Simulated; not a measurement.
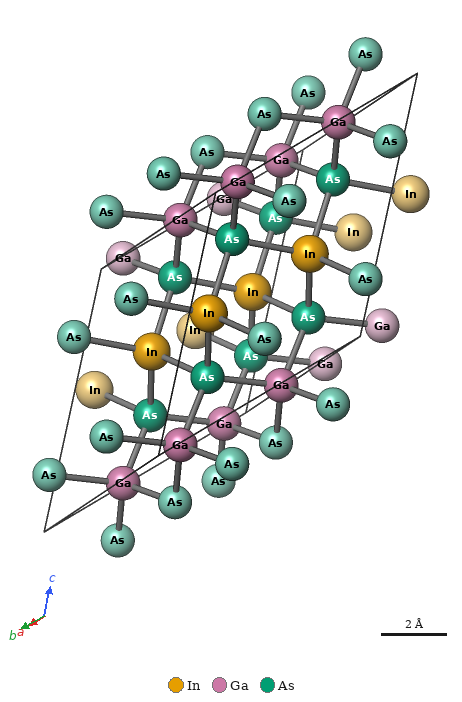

**Figure 1.** The structure as given in the input (ball-and-stick view of the cell of the calculation, seen at an oblique angle; neighbours outside the cell are drawn fainter). An atom can appear more than once, as a periodic image. Near neighbours in the periodic cell (some may lie outside the picture): In has 4 As at 2.65 Å; Ga has 4 As at 2.52 Å; As has 2 Ga at 2.52 Å and 2 In at 2.65 Å.

# Single-point calculation of InGaAs$_{2}$

- system: InGaAs$_{2}$ (16 atoms in the cell)
- method: DFT PBE, scalar-relativistic, plane waves, PAW, no spin polarisation

The structure derives from a Materials Project entry. It belongs to a series of runs on one base structure; here: the relaxed cell repeated 4 times, on the trajectory's mesh.

The program's output:
```
Engine: dft, x86_64-unknown-linux-gnu
Pseudopotentials: kind: paw
Pseudopotential: In, paw, valence charge 13, recommended cutoff 420 eV (normal), In.paw
Pseudopotential: Ga, paw, valence charge 13, recommended cutoff 420 eV (normal), Ga.paw
Pseudopotential: As, paw, valence charge 15, recommended cutoff 420 eV (normal), As.paw
Functional definition: PBE
  parameter kappa = 0.804
  parameter beta = 0.06672455060314922
  exchange = pbe_x(kappa = kappa, mu = beta*pi^2/3)
  correlation = pbe_c(beta = beta)
Crystal: 16 atoms, lattice volume = 425.174 Å³
Basis set: ecut = 420 eV, 8357 PW (Γ), exchange–correlation on 120×120×120 points (8 copies of the dense FFT grid, shifted against one another)
Bands: 135, of which v1, the nominal top of the filled ones, is band 112 counted from 1 (111 counted from 0)
Symmetry: 1 space group operations
k-points: 32 of 64 (time reversal used)
Non-local potential: In, projectors of the file, l = 0: 2, l = 1: 2, l = 2: 2, l = 3: 2
Non-local potential: Ga, projectors of the file, l = 0: 2, l = 1: 2, l = 2: 3, l = 3: 1
Non-local potential: As, projectors of the file, l = 0: 2, l = 1: 2, l = 2: 3, l = 3: 1
PAW form: soft (Blöchl's): semilocal exchange-correlation on the pseudo side does not see the compensation charge
PAW one-centre angular grid: In, 590 points (default); XC on 64 Gauss nodes
PAW one-centre angular grid: Ga, 590 points (default); XC on 64 Gauss nodes
PAW one-centre angular grid: As, 590 points (default); XC on 64 Gauss nodes
Initial density: superposition of atomic densities (neutral atoms: chi_scale 0, normalization atom), corrected by the library's trained network
Initial wavefunctions: pseudopotential atomic-orbital guess
Functional: x = pbe(κ = 0.804, μ = 0.2195149727645171), c = pbe(β = 0.06672455060314922)
SCF iter   1: F=—  HF=-76377.028454 eV  |F-HF|=—  |Δ(HF+E_count)|=         —  Δρ=2.11e-3  dr2=4.17e-2  ethr=1.77e-3  ⟨swp⟩=6.0  Hψ=15911  notcnv=0  defer=15
preconditioner: auto → Resta (q_TF=auto, 2.452 Å⁻¹)  ε∞=3.4  [insulator: Δε(μ)=0.871 eV  Ē_g=13.960 eV  σ=0.100 eV  W_gap=1.00  n_scr=112 (ndim 8)  ℏωp=21.6 eV  f_vac=0.109  D(μ)=0.00/eV (n_scr^D=0)  ε∞_Penn≈3.4]
SCF iter   2: F=—  HF=-76377.010089 eV  |F-HF|=—  |Δ(HF+E_count)|=   1.84e-2  Δρ=1.10e-3  dr2=8.07e-3  ethr=1.86e-5  ⟨swp⟩=2.1  Hψ=7214  notcnv=0  defer=19
SCF iter   3: F=—  HF=-76377.009116 eV  |F-HF|=—  |Δ(HF+E_count)|=   9.73e-4  Δρ=4.50e-4  dr2=1.19e-3  ethr=3.60e-6  ⟨swp⟩=2.0  Hψ=6123  notcnv=0
automatic band count: iteration 3 solves 130 bands in place of 135: the levels show a gap, and the empty bands left out lie too high to hold charge; the band table lists the bands solved (type scf.n_extra_bands for more)
SCF iter   4: F=—  HF=-76377.008973 eV  |F-HF|=—  |Δ(HF+E_count)|=   1.43e-4  Δρ=2.06e-4  dr2=2.93e-4  ethr=5.30e-7  ⟨swp⟩=2.0  Hψ=6123  notcnv=0
SCF iter   5: F=—  HF=-76377.009137 eV  |F-HF|=—  |Δ(HF+E_count)|=   1.64e-4  Δρ=9.01e-5  dr2=5.87e-5  ethr=1.31e-7  ⟨swp⟩=2.0  Hψ=6123  notcnv=0
SCF iter   6: F=—  HF=-76377.009255 eV  |F-HF|=—  |Δ(HF+E_count)|=   1.19e-4  Δρ=2.63e-5  dr2=3.34e-6  ethr=2.62e-8  ⟨swp⟩=2.0  Hψ=6123  notcnv=0
SCF iter   7: F=—  HF=-76377.009260 eV  |F-HF|=—  |Δ(HF+E_count)|=   4.72e-6  Δρ=1.08e-5  dr2=4.26e-7  ethr=1.49e-9  ⟨swp⟩=2.0  Hψ=7403  notcnv=0
SCF iter   8: F=-76377.009261 eV  HF=-76377.009261 eV  |F-HF|=3.38e-8  |Δ(HF+E_count)|=   9.39e-7  Δρ=2.61e-6  dr2=3.10e-8  ethr=4.46e-11  ⟨swp⟩=8.7  Hψ=19144  notcnv=0
SCF 1 converged in 8 iterations: F = -76377.009261 eV  dr2 = 3.10e-8
  greatest PAW one-centre occupation: 0.999 electrons in one spin orbital (limit 2), on the As atom at site 9 (counted from 0), in its partial waves of l = 2
```

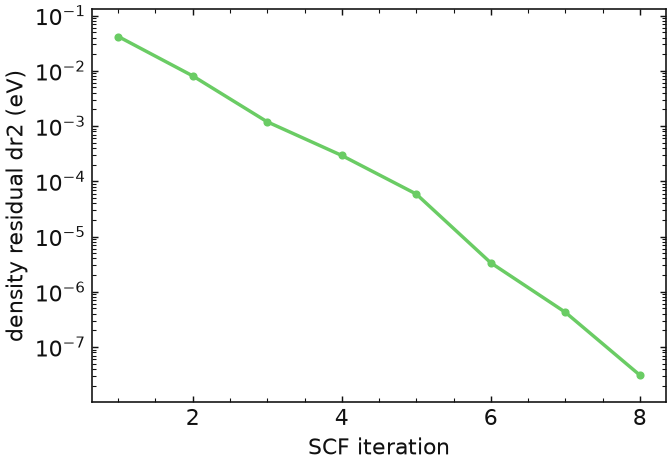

**Figure 2.** Convergence of the self-consistent field: density residual dr2 against the SCF iteration. The residual falls at every step.

```
SCF converged after 8 iterations
Free energy (F): -76377.009261 eV
Harris-Foulkes:  -76377.009261 eV  (|F-HF|=3.38e-8)
Internal energy: -76377.009261 eV  (E = F + TS)
E sigma→0 (E₀):  -76377.009261 eV
Fermi energy:    7.630237 eV
--- Per-component energies (eV) ---
  E_band       = -2640.408190
  E_kinetic    = 2253.606443
  E_local      = -29558.320600  (includes V_loc(G=0)·N_el)
  E_nonlocal   = -2196.410151
  E_hartree    = 14563.404119
  E_xc         = -1766.405632
  E_vxc        = -1256.787084  (∫ρ·V_xc dr)
  E_paw        = -39260.712323  (= ΣΔE_a)
  E_vpaw       = -1009.285770  (= ΣTr[D̂ρ^β])
  E_aug_tail   = -0.000254  (compensation charges beyond the density's cutoff)
  E_ewald      = -20412.170863
  E_smearing   = -0.000000  (= −TS)
  E_closure    = 0.000000  (closes the sum)
  Σ components = -76377.009261   (vs F -76377.009261, Δ=0.00e0)
--- Forces (eV/Å), atoms counted from 1 ---
  atom   1  In     0.00000001     0.00000006    -0.00000009
  atom   2  In     0.00000003     0.00000003    -0.00000009
  atom   3  In     0.00000000     0.00000004     0.00000008
  atom   4  In    -0.00000004    -0.00000000     0.00000004
  atom   5  Ga    -0.00000008    -0.00000002     0.00000005
  atom   6  Ga    -0.00000011    -0.00000003    -0.00000002
  atom   7  Ga     0.00000008     0.00000001    -0.00000007
  atom   8  Ga     0.00000010    -0.00000004    -0.00000010
  atom   9  As     0.00000000     0.00000002     0.00468806
  atom  10  As    -0.00000000    -0.00000004     0.00468807
  atom  11  As    -0.00000000    -0.00000001     0.00468800
  atom  12  As     0.00000003    -0.00000002     0.00468803
  atom  13  As    -0.00000003    -0.00000000    -0.00468798
  atom  14  As    -0.00000005    -0.00000001    -0.00468802
  atom  15  As     0.00000001     0.00000002    -0.00468804
  atom  16  As     0.00000005    -0.00000001    -0.00468804
  max |Σ_I F_I| component: 1.10e-7 eV/Å
--- Stress (GPa, compression-positive) ---
       -0.023635       0.045141       0.000000
        0.045141      -0.023636      -0.000000
        0.000000      -0.000000       0.016128
  P = ⅓ Tr σ = -0.0104 GPa (-0.104 kbar)
--- Band table (eV; the first three rows and the last of 32) ---
  k-point 0: bands = ["-27.7408", "-27.7403", "-27.7403", "-27.7400", "-27.7400", "-27.7399", "-27.7399", "-27.7396", "-27.7385", "-27.7383", "-27.7383", "-27.7383", "-27.7378", "-27.7378", "-27.7376", "-27.7376", "-27.7311", "-27.7306", "-27.7306", "-27.7305", "-27.7304", "-27.7304", "-27.7304", "-27.7302", "-27.7271", "-27.7270", "-27.7270", "-27.7270", "-27.7270", "-27.7269", "-27.7269", "-27.7266", "-27.7249", "-27.7248", "-27.7248", "-27.7248", "-27.7244", "-27.7244", "-27.7244", "-27.7243", "-7.5013", "-7.4943", "-7.4928", "-7.4917", "-7.4917", "-7.4718", "-7.4718", "-7.4491", "-7.4472", "-7.4452", "-7.4452", "-7.4257", "-7.4177", "-7.4102", "-7.4102", "-7.4075", "-7.4023", "-7.3956", "-7.3956", "-7.3898", "-7.0935", "-7.0689", "-7.0689", "-7.0516", "-7.0483", "-7.0195", "-7.0195", "-6.9710", "-6.9685", "-6.9647", "-6.9647", "-6.9346", "-6.9310", "-6.9121", "-6.9121", "-6.9052", "-6.8975", "-6.8891", "-6.8891", "-6.8814", "-4.3926", "-3.4219", "-3.4219", "-3.0636", "-3.0636", "-3.0469", "-2.7177", "-2.6180", "0.8799", "1.4337", "1.4337", "1.8518", "1.8532", "2.0847", "2.0847", "4.2454", "4.5892", "4.7368", "4.8348", "4.8795", "4.8795", "5.0691", "5.1234", "5.1414", "5.5629", "5.5629", "5.8287", "5.8287", "6.4420", "6.4420", "6.6284", "6.9440", "8.8014", "8.8416", "8.8416", "9.2420", "9.3851", "9.6058", "9.6058", "9.8095", "9.8244", "10.0989", "10.6924", "10.8017", "11.3572", "11.3572", "11.7210", "11.7485", "11.7485", "12.0299"]
  k-point 1: bands = ["-27.7406", "-27.7403", "-27.7403", "-27.7400", "-27.7400", "-27.7399", "-27.7399", "-27.7398", "-27.7385", "-27.7384", "-27.7383", "-27.7383", "-27.7378", "-27.7378", "-27.7376", "-27.7376", "-27.7308", "-27.7307", "-27.7307", "-27.7305", "-27.7304", "-27.7304", "-27.7304", "-27.7304", "-27.7271", "-27.7270", "-27.7270", "-27.7270", "-27.7270", "-27.7269", "-27.7269", "-27.7267", "-27.7249", "-27.7248", "-27.7248", "-27.7248", "-27.7244", "-27.7244", "-27.7244", "-27.7243", "-7.4992", "-7.4924", "-7.4911", "-7.4911", "-7.4909", "-7.4720", "-7.4720", "-7.4487", "-7.4468", "-7.4449", "-7.4449", "-7.4258", "-7.4175", "-7.4102", "-7.4102", "-7.4071", "-7.4021", "-7.3953", "-7.3953", "-7.3898", "-7.1015", "-7.0653", "-7.0653", "-7.0563", "-7.0526", "-7.0191", "-7.0191", "-6.9719", "-6.9695", "-6.9648", "-6.9648", "-6.9346", "-6.9308", "-6.9125", "-6.9125", "-6.9040", "-6.8976", "-6.8905", "-6.8905", "-6.8809", "-3.9743", "-3.6473", "-3.5141", "-3.5141", "-3.0311", "-3.0311", "-2.6590", "-2.6312", "0.9048", "1.7049", "1.7049", "1.9261", "2.6326", "2.6326", "3.1784", "3.2932", "4.0990", "4.1158", "4.1224", "4.1224", "4.7407", "4.8222", "4.8222", "4.8386", "5.4923", "5.5124", "5.7195", "5.7195", "6.1135", "6.1471", "6.4599", "6.4599", "9.3727", "9.4742", "9.4742", "9.6394", "10.2879", "10.3618", "10.3618", "10.4097", "10.9017", "11.0055", "11.4348", "11.4348", "11.8229", "11.9460", "12.1258", "12.1258", "12.2294", "12.2460"]
  k-point 2: bands = ["-27.7408", "-27.7403", "-27.7403", "-27.7400", "-27.7400", "-27.7399", "-27.7399", "-27.7396", "-27.7385", "-27.7383", "-27.7383", "-27.7383", "-27.7378", "-27.7378", "-27.7376", "-27.7376", "-27.7311", "-27.7306", "-27.7306", "-27.7305", "-27.7304", "-27.7304", "-27.7304", "-27.7302", "-27.7271", "-27.7270", "-27.7270", "-27.7270", "-27.7270", "-27.7269", "-27.7269", "-27.7266", "-27.7249", "-27.7248", "-27.7248", "-27.7248", "-27.7244", "-27.7244", "-27.7244", "-27.7243", "-7.5013", "-7.4943", "-7.4928", "-7.4917", "-7.4917", "-7.4718", "-7.4718", "-7.4491", "-7.4472", "-7.4452", "-7.4452", "-7.4257", "-7.4177", "-7.4102", "-7.4102", "-7.4075", "-7.4023", "-7.3956", "-7.3956", "-7.3898", "-7.0935", "-7.0689", "-7.0689", "-7.0516", "-7.0483", "-7.0195", "-7.0195", "-6.9710", "-6.9685", "-6.9647", "-6.9647", "-6.9346", "-6.9310", "-6.9121", "-6.9121", "-6.9052", "-6.8975", "-6.8891", "-6.8891", "-6.8814", "-4.3926", "-3.4219", "-3.4219", "-3.0636", "-3.0636", "-3.0469", "-2.7177", "-2.6180", "0.8799", "1.4337", "1.4337", "1.8518", "1.8532", "2.0847", "2.0847", "4.2454", "4.5892", "4.7368", "4.8348", "4.8795", "4.8795", "5.0691", "5.1234", "5.1414", "5.5629", "5.5629", "5.8287", "5.8287", "6.4420", "6.4420", "6.6284", "6.9440", "8.8014", "8.8416", "8.8416", "9.2420", "9.3851", "9.6058", "9.6058", "9.8095", "9.8244", "10.0989", "10.6924", "10.8017", "11.3572", "11.3572", "11.7210", "11.7485", "11.7485", "12.0299"]
  k-point 31: bands = ["-27.7408", "-27.7404", "-27.7402", "-27.7402", "-27.7400", "-27.7399", "-27.7399", "-27.7396", "-27.7384", "-27.7383", "-27.7382", "-27.7381", "-27.7380", "-27.7378", "-27.7377", "-27.7377", "-27.7311", "-27.7307", "-27.7306", "-27.7305", "-27.7304", "-27.7304", "-27.7304", "-27.7301", "-27.7271", "-27.7271", "-27.7270", "-27.7270", "-27.7270", "-27.7269", "-27.7268", "-27.7267", "-27.7249", "-27.7248", "-27.7247", "-27.7247", "-27.7245", "-27.7245", "-27.7244", "-27.7243", "-7.4992", "-7.4943", "-7.4934", "-7.4922", "-7.4881", "-7.4768", "-7.4658", "-7.4568", "-7.4466", "-7.4459", "-7.4402", "-7.4314", "-7.4158", "-7.4124", "-7.4095", "-7.4087", "-7.4005", "-7.3978", "-7.3942", "-7.3914", "-7.0766", "-7.0755", "-7.0672", "-7.0514", "-7.0332", "-7.0234", "-7.0101", "-6.9885", "-6.9670", "-6.9662", "-6.9622", "-6.9476", "-6.9258", "-6.9174", "-6.9076", "-6.9027", "-6.9017", "-6.8930", "-6.8860", "-6.8849", "-4.3835", "-3.5325", "-3.2952", "-3.1187", "-3.0581", "-3.0192", "-2.7163", "-2.6249", "1.1835", "1.2637", "1.2780", "1.7770", "1.7881", "2.1224", "2.1929", "4.1630", "4.5660", "4.6672", "4.7467", "4.9164", "5.0445", "5.0651", "5.1247", "5.2911", "5.4245", "5.6831", "5.9050", "6.0582", "6.1373", "6.4549", "6.5482", "6.9759", "8.7685", "8.8127", "9.1937", "9.2211", "9.3205", "9.5185", "9.5737", "9.6500", "9.8661", "10.2220", "10.6028", "10.7168", "11.3991", "11.4291", "11.5963", "11.7403", "11.7463", "12.0659"]
```

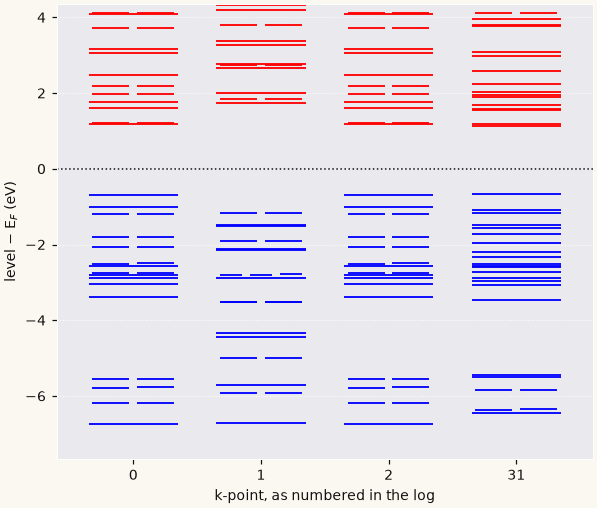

**Figure 3.** Kohn–Sham levels near the Fermi level (dotted) at the few k-points that the log prints; levels within 0.02 eV of each other stand side by side. Among these points the highest filled and lowest empty levels are 1.79 eV apart; the gap on the full mesh, 0.87 eV, has an edge at a point that isn't printed.

This output came from the following input.

Input:
```yaml
crystal:
  lattice:
    - [-8.4181630986, 0.0, 0.0]
    - [0.0, 8.4181630986, 0.0]
    - [4.2090815493, -4.2090815493, -5.9997409569]
  atoms:
    - { symbol: In, position: [0.25, 0.75, 0.5] }
    - { symbol: In, position: [0.25, 0.25, 0.5] }
    - { symbol: In, position: [0.75, 0.75, 0.5] }
    - { symbol: In, position: [0.75, 0.25, 0.5] }
    - { symbol: Ga, position: [0.25, 0.25, 0.0] }
    - { symbol: Ga, position: [0.25, 0.75, 0.0] }
    - { symbol: Ga, position: [0.75, 0.25, 0.0] }
    - { symbol: Ga, position: [0.75, 0.75, 0.0] }
    - { symbol: As, position: [0.8653642792, 0.6153642792, 0.2307285583] }
    - { symbol: As, position: [0.8653642792, 0.1153642792, 0.2307285583] }
    - { symbol: As, position: [0.3653642792, 0.6153642792, 0.2307285583] }
    - { symbol: As, position: [0.3653642792, 0.1153642792, 0.2307285583] }
    - { symbol: As, position: [0.3846357208, 0.1346357208, 0.7692714417] }
    - { symbol: As, position: [0.3846357208, 0.6346357208, 0.7692714417] }
    - { symbol: As, position: [0.8846357208, 0.1346357208, 0.7692714417] }
    - { symbol: As, position: [0.8846357208, 0.6346357208, 0.7692714417] }
  symmetry: { detect: false }
basis:
  ecutwfc: 420
kpoints:
  mp_grid: { grid: [4, 4, 4], shift: [0.5, 0.5, 0.5] }
hamiltonian:
  xc: pbe
scf:
  occupations: { method: gaussian, width: 0.1 }
output:
  forces: true
  stress: true
  eigenvalues: true
```

Launch command:
```bash
dft run input.yaml --threads 4 --pin off --max-ram 9216MiB --backend cpu --events-out ev --progress --plain --runs-dir out
```

Results in brief:

- outcome: converged
- space group (tolerance 0.01 Å): P-4m2 (115)
- electrons treated: 224
- free energy: −76377.0093 eV
- Fermi energy: 7.630 eV
- gap on the k-point mesh: 0.87 eV
- pressure: −0.01 GPa
- largest force (length of the vector): 0.005 eV/Å
- hardware: 4 threads of Intel Xeon @ 2.50GHz (Skylake/Cascade Lake), 189 GiB of memory available, shared host
- wall time: 84 s (CPU time 5.3 min)
- peak memory: 2.3 GiB
